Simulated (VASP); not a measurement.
# Band-edge properties of GaN, part 7 of 7

Aim: the gap of GaN, the masses at its band edges and their response to strain. The start is a computed cell from the Materials Project.

VASP 6.6.1, plane waves and PAW; the level of theory is named at each step.

So far, least gap on mesh and path (eV): step 3 (bands on a dense mesh, LDA) 0.212; step 5 (bands with spin-orbit coupling, LDA, spin-orbit coupling) 0.211; step 8 (bands on the mesh of the strain series, LDA) 0.211; step 10 (bands of the strained cell, strain hydrostatic -0.5 %, LDA) 0.304; step 14 (bands of the strained cell, strain along x -0.5 %, LDA) 0.211.

### Step 18. Orbitals for bands with HSE06

This step: PBE; plane waves and PAW (Ga_d, N) (VASP 6.6.1).

The hybrid starts from PBE orbitals, which saves many expensive cycles.

INCAR

```
SYSTEM = GaN
PREC = Accurate
ENCUT = 520
EDIFF = 1E-05
NELM = 100
ISMEAR = 0
SIGMA = 0.02
LREAL = .FALSE.
ALGO = Normal
GGA = PE
NBANDS = 15
LORBIT = 11
LWAVE = .TRUE.
LCHARG = .FALSE.
KPAR = 4
```

POSCAR

```
GaN
1.0
    0.0000000000      2.1352350000      2.1352350000
    2.1352350000      0.0000000000      2.1352350000
    2.1352350000      2.1352350000      0.0000000000
Ga N
1 1
Direct
    0.0000000000      0.0000000000      0.0000000000
    0.5000000000      0.5000000000      0.5000000000
```

KPOINTS

```
Automatic mesh
0
Gamma
6 6 6
0 0 0
```

The projector-augmented-wave data sets are Ga_d and N (LDA family, release 64).

Command:

```
$ mpirun -np 4 vasp_std
```

The log of the run:

```text
[banner, memory and clock lines left out]
running    4 mpi-ranks, on    1 nodes
 distrk:  each k-point on    1 cores,    4 groups
 distr:  one band on    1 cores,    1 groups

 POSCAR found type information on POSCAR GaN
 POSCAR found :  2 types and       2 ions
|                                                                             |
|               ----> ADVICE to this user running VASP <----                  |
|                                                                             |
|     You enforced a specific xc type in the INCAR file but a different       |
|     [... a line on the potential file left out ...]
|     I HOPE YOU KNOW WHAT YOU ARE DOING!                                     |
|                                                                             |

 LDA part: xc-table for (Slater+PW92), standard interpolation
 POSCAR, INCAR and KPOINTS ok, starting setup
 FFT: planning ... GRIDC
 FFT: planning ... GRID_SOFT
 FFT: planning ... GRID
 WAVECAR not read
 entering main loop
       N       E                     dE             d eps       ncg     rms          rms(c)
DAV:   1     0.768529326800E+02    0.76853E+02   -0.95913E+03   535   0.227E+03
DAV:   2    -0.847249053398E+01   -0.85325E+02   -0.79612E+02   564   0.326E+02
DAV:   3    -0.130638269482E+02   -0.45913E+01   -0.45768E+01   557   0.650E+01
DAV:   4    -0.131010533656E+02   -0.37226E-01   -0.37223E-01   571   0.621E+00
DAV:   5    -0.131015387976E+02   -0.48543E-03   -0.48543E-03   579   0.670E-01    0.749E+00
DAV:   6    -0.112041123685E+02    0.18974E+01   -0.50290E+00   644   0.402E+01    0.243E+00
DAV:   7    -0.111889853756E+02    0.15127E-01   -0.20742E-01   529   0.557E+00    0.155E+00
DAV:   8    -0.111740629498E+02    0.14922E-01   -0.39308E-02   516   0.248E+00    0.485E-01
DAV:   9    -0.111725183673E+02    0.15446E-02   -0.63680E-03   569   0.198E+00    0.121E-01
DAV:  10    -0.111725390621E+02   -0.20695E-04   -0.52776E-04   557   0.264E-01    0.148E-02
DAV:  11    -0.111725347554E+02    0.43068E-05   -0.36316E-05   529   0.639E-02
   1 F= -.11172535E+02 E0= -.11172535E+02  d E =-.776515E-11
 writing wavefunctions
```

Elapsed: 1.8 s, on 4 MPI ranks of Intel Xeon Platinum 8488C (Sapphire Rapids), shared host; peak memory 0.5 GiB; 4.5 s of CPU time.

OUTCAR, selected parts (step 18):

```text
   k-points           NKPTS =     16   k-points in BZ     NKDIM =     16   number of bands    NBANDS=     15

   NELECT =      18.0000    total number of electrons

 E-fermi :   7.7336

 k-point     1 :       0.0000    0.0000    0.0000
  band No.  band energies     occupation
    ...
      5      -6.4060      2.00000
      6      -6.4060      2.00000
      7       7.1681      2.00000
      8       7.1681      2.00000
      9       7.1681      2.00000
     10       9.5095      0.00000
     11      22.1560      0.00000
     12      22.1560      0.00000
     13      22.1560      0.00000
     14      22.9748      0.00000
    ...

  Total        0.0834933      0.0834933      0.0834933     -0.0000000      0.0000000     -0.0000000
  in kB        6.8706088      6.8706088      6.8706088     -0.0000000      0.0000000     -0.0000000
  external PRESSURE =       6.8706088 kB  Pullay stress =       0.0000000 kB

 POSITION                                       TOTAL-FORCE (eV/Angst)
 -----------------------------------------------------------------------------------
      0.00000      0.00000      0.00000         0.000000      0.000000      0.000000
      2.13524      2.13524      2.13524         0.000000      0.000000     -0.000000
 -----------------------------------------------------------------------------------
    total drift:                                0.000000     -0.000000     -0.000000

  FREE ENERGIE OF THE ION-ELECTRON SYSTEM (eV)
  ---------------------------------------------------
  free  energy   TOTEN  =       -11.1725347554 eV

  energy  without entropy=      -11.1725347554  energy(sigma->0) =      -11.17253476

[... 6 parts as in an earlier step ...]

[... 10 further parts left out ...]
```

The PAW data sets were made with LDA, a small mismatch for this functional.

A gap read on the k-mesh alone can miss the band edges.

Numbers from this step:

- SCF cycles: 11
- bands: 15
- irreducible k-points: 16
- symmetry operations: 48
- free energy (TOTEN): -11.17 eV
- Fermi energy: 7.734 eV
- pressure: 0.6871 GPa
- valence top at k: -0.1667, 0.1667, 0
- gap on the k-mesh: 0.3645 eV
- least direct gap on the k-mesh: 2.341 eV

At this level the gap is 0.36 eV on the k-mesh of the self-consistent run, which can miss the band edges.

### Step 19. Bands with HSE06

This step: HSE06; plane waves and PAW (Ga_d, N) (VASP 6.6.1).

A quarter of screened exact exchange corrects much of the semilocal gap error; its cost forces a coarser mesh.

INCAR

```
SYSTEM = GaN
PREC = Accurate
ENCUT = 520
EDIFF = 1E-06
NELM = 100
ISMEAR = 0
SIGMA = 0.02
LREAL = .FALSE.
ALGO = Normal
LHFCALC = .TRUE.
AEXX = 0.25
GGA = PE
HFSCREEN = 0.2
LASPH = .TRUE.
NBANDS = 15
PRECFOCK = Fast
LORBIT = 11
LWAVE = .FALSE.
LCHARG = .FALSE.
KPAR = 4
ISIF = 2
```

POSCAR is that of step 18.

KPOINTS is that of step 18.

KPOINTS_OPT

```
Line mode
8
Line-mode
Reciprocal
  0.00000000   0.00000000   0.00000000 GAMMA
  0.50000000   0.00000000   0.50000000 X

  0.50000000   0.00000000   0.50000000 X
  0.50000000   0.25000000   0.75000000 W

  0.50000000   0.25000000   0.75000000 W
  0.37500000   0.37500000   0.75000000 K

  0.37500000   0.37500000   0.75000000 K
  0.00000000   0.00000000   0.00000000 GAMMA

  0.00000000   0.00000000   0.00000000 GAMMA
  0.50000000   0.50000000   0.50000000 L

  0.50000000   0.50000000   0.50000000 L
  0.62500000   0.25000000   0.62500000 U

  0.62500000   0.25000000   0.62500000 U
  0.50000000   0.25000000   0.75000000 W

  0.50000000   0.25000000   0.75000000 W
  0.50000000   0.50000000   0.50000000 L

  0.50000000   0.50000000   0.50000000 L
  0.37500000   0.37500000   0.75000000 K

  0.62500000   0.25000000   0.62500000 U
  0.50000000   0.00000000   0.50000000 X
```

The run starts from files that an earlier step left in the folder.

Command:

```
$ mpirun -np 4 vasp_std
```

The log of the run:

```text
[banner, memory and clock lines left out]
running    4 mpi-ranks, on    1 nodes
 distrk:  each k-point on    1 cores,    4 groups
 distr:  one band on    1 cores,    1 groups

 POSCAR found type information on POSCAR GaN
 POSCAR found :  2 types and       2 ions
 [... a notice as in an earlier step ...]

 LDA part: xc-table for (Slater+PW92), standard interpolation
 found WAVECAR, reading the header
 POSCAR, INCAR and KPOINTS ok, starting setup
 FFT: planning ... GRIDC
 FFT: planning ... GRID_SOFT
 FFT: planning ... GRID
 reading WAVECAR
 the WAVECAR file was read successfully
 initial charge from wavefunction
 entering main loop
       N       E                     dE             d eps       ncg     rms          rms(c)
DAV:   1    -0.137991244163E+02   -0.13799E+02   -0.56986E-01   650   0.228E+01    0.624E-01
DAV:   2    -0.137990635174E+02    0.60899E-04   -0.30907E-02   609   0.419E+00    0.393E-01
DAV:   3    -0.137968510230E+02    0.22125E-02   -0.38635E-03   644   0.153E+00    0.216E-01
DAV:   4    -0.137963856678E+02    0.46536E-03   -0.70847E-04   683   0.412E-01    0.116E-01
DAV:   5    -0.137962469902E+02    0.13868E-03   -0.66352E-05   599   0.121E-01    0.667E-02
DAV:   6    -0.137961973280E+02    0.49662E-04   -0.15876E-05   522   0.465E-02    0.380E-02
DAV:   7    -0.137961797651E+02    0.17563E-04   -0.51188E-06   532   0.255E-02    0.219E-02
DAV:   8    -0.137961733217E+02    0.64434E-05   -0.13869E-06   427   0.169E-02    0.129E-02
DAV:   9    -0.137961708813E+02    0.24404E-05   -0.70508E-07   254   0.117E-02    0.775E-03
DAV:  10    -0.137961699785E+02    0.90287E-06   -0.40173E-07   261   0.742E-03
   1 F= -.13796170E+02 E0= -.13796170E+02  d E =-.405477E-11
 Start KPOINTS_OPT (optional k-point list driver)
k-point batch [1-16\80]
       N       E                     dE             ncg
DAV:   1     0.167124186443E+03   -0.99598E+04      543
DAV:   2    -0.139862625402E+04   -0.15658E+04      599
DAV:   3    -0.149285775870E+04   -0.94232E+02      515
DAV:   4    -0.149423730240E+04   -0.13795E+01      620
DAV:   5    -0.149425072311E+04   -0.13421E-01      620
DAV:   6    -0.149425097966E+04   -0.25655E-03      662
DAV:   7    -0.149425098375E+04   -0.40904E-05      506
DAV:   8    -0.149425098388E+04   -0.13182E-06      436
[...]
k-point batch [65-80\80]
       N       E                     dE             ncg
DAV:   1     0.110251504166E+03   -0.13319E+05      528
DAV:   2    -0.143579288886E+04   -0.15460E+04      557
DAV:   3    -0.152538194673E+04   -0.89589E+02      515
DAV:   4    -0.152679625359E+04   -0.14143E+01      662
DAV:   5    -0.152680919222E+04   -0.12939E-01      649
DAV:   6    -0.152680942870E+04   -0.23648E-03      643
DAV:   7    -0.152680943515E+04   -0.64430E-05      581
DAV:   8    -0.152680943535E+04   -0.20134E-06      471
```

The job ended after 6.7 min (4 MPI ranks; peak memory 0.99 GiB).

OUTCAR, selected parts (step 19):

```text
   k-points           NKPTS =     16   k-points in BZ     NKDIM =    216   number of bands    NBANDS=     15

   NELECT =      18.0000    total number of electrons

  exchange ACFDT corr.  =         0.00000000  see jH, gK, PRB 81, 115126

 E-fermi :   6.9774

 k-point     1 :       0.0000    0.0000    0.0000
  band No.  band energies     occupation
    ...
      5      -9.5225      2.00000
      6      -9.5225      2.00000
      7       6.4023      2.00000
      8       6.4023      2.00000
      9       6.4023      2.00000
     10      10.0283      0.00000
     11      22.8161      0.00000
     12      22.8161      0.00000
     13      22.8161      0.00000
     14      24.2946      0.00000
    ...

  Total       -1.0596029     -1.0596029     -1.0596029     -0.0000000     -0.0000000     -0.0000000
  in kB      -87.1940198    -87.1940198    -87.1940198     -0.0000000     -0.0000000     -0.0000000
  external PRESSURE =     -87.1940198 kB  Pullay stress =       0.0000000 kB

 POSITION                                       TOTAL-FORCE (eV/Angst)
 -----------------------------------------------------------------------------------
      0.00000      0.00000      0.00000        -0.000000      0.000000      0.000000
      2.13524      2.13524      2.13524         0.000000     -0.000000     -0.000000
 -----------------------------------------------------------------------------------
    total drift:                                0.000023      0.000049      0.000045

  FREE ENERGIE OF THE ION-ELECTRON SYSTEM (eV)
  ---------------------------------------------------
  free  energy   TOTEN  =       -13.7961699785 eV

  energy  without entropy=      -13.7961699784  energy(sigma->0) =      -13.79616998

[... 7 parts as in an earlier step ...]

[... 9 further parts left out ...]
```

This step gave:

```
SCF cycles                        : 10
free energy (TOTEN)               : -13.80 eV
Fermi energy                      : 6.977 eV
pressure                          : -8.719 GPa
least gap on mesh and path        : 1.610 eV
least direct gap on mesh and path : 3.626 eV
conduction bottom at k            : 0.5, 0, 0.5
```

Electronic bands along the path, in eV, zero at the valence-band top; v1 is the highest filled band, c1 the lowest empty one:

```csv
point,v3,v2,v1,c1,c2
Γ,-0.49,-0.49,-0.49,3.14,15.93
X,-7.48,-3.17,-3.17,1.61,8.88
W,-5.63,-5.63,-4.73,6.32,11.23
K,-6.48,-5.99,-2.23,4.28,10.32
Γ,-0.49,-0.49,-0.49,3.14,15.93
L,-8.78,-0.23,-0.23,5.79,10.40
U,-6.48,-5.99,-2.23,4.28,10.32
W,-5.63,-5.63,-4.73,6.32,11.23
L,-8.78,-0.23,-0.23,5.79,10.40
K,-6.48,-5.99,-2.23,4.28,10.32
jump to U,-6.48,-5.99,-2.23,4.28,10.32
X,-7.48,-3.17,-3.17,1.61,8.88
```

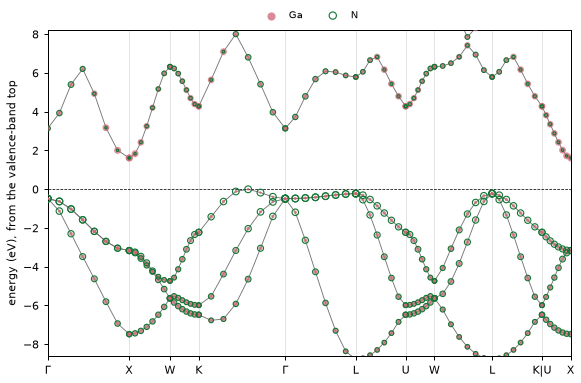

Electronic bands along the path; dots are coloured as in the legend, and their area grows with the weight.

The path shows an indirect gap of 1.62 eV (valence top between K and Γ, conduction bottom at X). The least direct gap is 3.63 eV.

### Step 20. Outcome

| Item | Value |
| --- | --- |
| gap, LDA | 0.212 eV |
| gap with spin-orbit coupling | 0.211 eV |
| gap, HSE06 without spin-orbit coupling | 1.61 eV |
| electron masses, over edge bands and x, y, z, with spin-orbit coupling | 0.17 to 0.46 electron masses |
| hole masses, over edge bands and x, y, z, with spin-orbit coupling | 0.45 to 4.2 electron masses |
| mean electronic dielectric constant | 8.56 |

In words: In this Fm-3m structure, which need not be the stable phase, the LDA gap is 0.21 eV and indirect; the smallest direct gap is 2.45 eV. Spin-orbit coupling changes the gap by -0.00 eV. HSE06, on a coarser mesh, gives 1.61 eV, 1.40 eV more. The two step lengths give masses within 0 % of each other, so the edges are near parabolic along x, y and z; other directions were not tested. An edge lies off the Cartesian axes of reciprocal space, where x, y and z need not be principal axes, so masses along them can mix longitudinal and transverse values. Stretching all axes by 0.5 % moves the gap by -90 meV. Where a small direct gap sets a mass, a semilocal functional that makes the gap too small makes the mass too light; phonons, excitons and temperature are left out.

[Lines on the potential files, build, host, timing and source positions are cut from VASP's logs without a mark.]

[Logs are printed without paths, hosts, clocks, repeated set-up lines and the standing remarks that a program may print on its own settings, such as how far it seeks lower states.]

[Hosts, paths, dates, database ids (printed as entryN), source tags and the programs' standing remarks are cut or masked in the printed files.]

[In band tables of VASP the shares of atoms and orbitals are scaled to a sum of 1 inside the atoms' spheres.]
